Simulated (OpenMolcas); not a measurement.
Multiconfigurational calculation, with input and output: Ce³⁺

- system: Ce³⁺, among 6 point charges of −1 e at 2.96 Å, tetragonal octahedron (D4h), axial distortion 1.05, whose field is part of the energies.
- method: state-averaged SS-CASPT2, IPEA shift 0.25, imaginary shift 0.1 hartree, closed shells 5s 5p correlated, active space 1 electron in the shell 4f, basis ANO-RCC-VTZP, DKH2 scalar Hamiltonian, spin-orbit coupling by RASSI with atomic mean-field integrals (OpenMolcas)

## Summary

- outcome: converged
- energy of the lowest spin-free term: −8855.42916 hartree
- energy of the lowest spin-orbit level: −8855.43511 hartree
- CASPT2 correlation energy: −0.2119 hartree
- largest spread among components of a term: 0.0 cm⁻¹
- lowest reference weight: 0.946
- hardware: 1 thread of Arm Neoverse V2, 24 GiB of memory available, shared host
- wall time: 2.7 s

## Notes

Limits: point charges have no covalency.

## The input
```
&GATEWAY
Coord
1

Ce 0.0 0.0 0.0
Basis=ANO-RCC-VTZP
Group=XYZ
NoMove
AngMom=0.0 0.0 0.0
AMFI
XField
3 Angstrom 0
2.960000 0.000000 0.000000 -1.000000
0.000000 2.960000 0.000000 -1.000000
0.000000 0.000000 3.108000 -1.000000
&SEWARD
&RASSCF
FileOrb=start.orb
Symmetry=2
Spin=2
nActEl=1 0 0
Inactive=15 12
Ras2=0 7
CIRoot=7 7 1
SDav=7
CIMx=300
Iter=120 100
PrWF=0.3
OrbListing=Nothing
MaxOrb=0
>>> COPY $Project.JobIph JOB001
&RASSI
NrOfJobIphs=1 7
1 2 3 4 5 6 7
IphNames
JOB001
EJob
SpinOrbit
DIPRint=1.0
SOCoupling=1000.0
Subsets=2
Property=9
'ANGMOM' 1 'ANGMOM' 2 'ANGMOM' 3 'MLTPL  1' 1 'MLTPL  1' 2 'MLTPL  1' 3
'AMFI' 1 'AMFI' 2 'AMFI' 3
SOProperty=3
'ANGMOM' 1 'ANGMOM' 2 'ANGMOM' 3
>>> COPY JOB001 $Project.JobIph
&CASPT2
Multistate=7 1 2 3 4 5 6 7
NoMult
Frozen=14 9
IPEA=0.25
Imaginary=0.1
MaxIter=60
WThr=0.0 0.3 0.05
PrWF=0.5
NoMix
```

The file start.orb holds starting orbitals from an earlier step. A driver script formed the levels outside the program, from RASSI's spin-orbit matrix and the CASPT2 energies (for multi-state variants, the effective Hamiltonian), averaged over the components of each term or state. The log and the time are those of the CASPT2 step.

Run as:
```bash
OMP_NUM_THREADS=1 MOLCAS_MEM=2252 MOLCAS_PROJECT=a pymolcas a.inp > a.log  # once for each step of the input, in one work folder
```

## Log (extracts)
```
--- CASPT2 ---
Orbital specifications:
      -----------------------

      Symmetry species                           1   2
                                                ag  au
      Frozen orbitals                           14   9
      Inactive orbitals                          1   3
      Active orbitals                            0   7
      Secondary orbitals                        36  34
      Deleted orbitals                           0   0
      Number of basis functions                 51  53
Type of calculation                        SS-CASPT2
      Fock operator                              state-specific
      IPEA shift                                 0.25
      Real shift                                 0.00
      Imaginary shift                            0.10
      The input orbitals will be transformed to quasi-canonical
Reference energy:       -8855.2172304927
      E2 (Non-variational):      -0.2114913125
      Shift correction:          -0.0001725614
      E2 (Variational):          -0.2116638740
      Total energy:           -8855.4288943666
      Residual norm:              0.0000006002
      Reference weight:           0.94651
      Contributions to the CASPT2 correlation energy
      Active & Virtual Only:          0.0000000000
      One Inactive Excited:          -0.0340304328
      Two Inactive Excited:          -0.1774608797
Reference energy:       -8855.2167608273
      E2 (Non-variational):      -0.2122241055
      Shift correction:          -0.0001762395
      E2 (Variational):          -0.2124003450
      Total energy:           -8855.4291611723
      Residual norm:              0.0000007049
      Reference weight:           0.94602
      Contributions to the CASPT2 correlation energy
      Active & Virtual Only:          0.0000000000
      One Inactive Excited:          -0.0347821980
      Two Inactive Excited:          -0.1774419075
::    CASPT2 Root  1     Total energy:  -8855.42889437
::    CASPT2 Root  2     Total energy:  -8855.42916117
::    CASPT2 Root  3     Total energy:  -8855.42916118
::    CASPT2 Root  4     Total energy:  -8855.42818473
::    CASPT2 Root  5     Total energy:  -8855.42799549
::    CASPT2 Root  6     Total energy:  -8855.42806236
::    CASPT2 Root  7     Total energy:  -8855.42806232
```

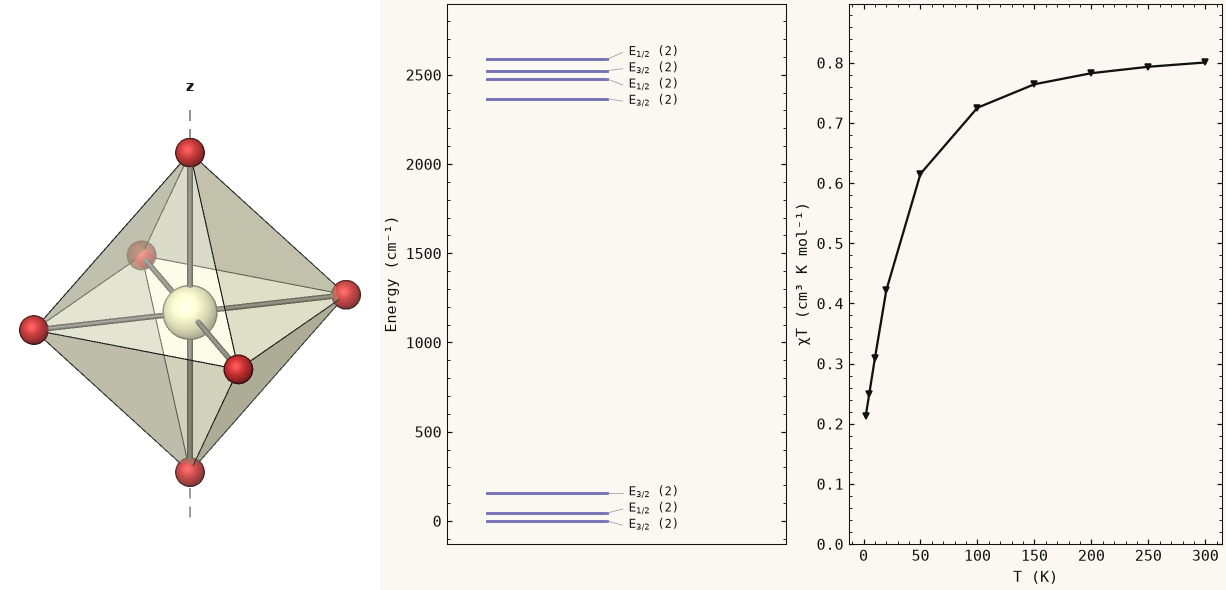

*Ce³⁺ (4f) among 6 point charges of −1 e at 2.96 Å, arranged as: tetragonal octahedron (D4h), axial distortion 1.05, with its levels and susceptibility. Labels give the representation in O, Td, D4 or D3 as the site allows (double group for half-integer spin) where it could be assigned and, in brackets, the degeneracy; spin-free states, where drawn, share the zero of the spin-orbit levels. Powder susceptibility by Van Vleck's formula.*

The ground level is E₃/₂, a Kramers doublet, 100 % from states of spin multiplicity 2, effective J = 2.50, with |mJ| = 3/2 the largest share (81 %). Its principal g values are 1.30, 1.48 and 1.48. The next level lies at 43 cm⁻¹ (E₁/₂). The lowest J multiplet spreads over 159 cm⁻¹. χT is 0.214 cm³ K mol⁻¹ at 2 K and 0.800 at 300 K, an effective moment of 2.53 μB.
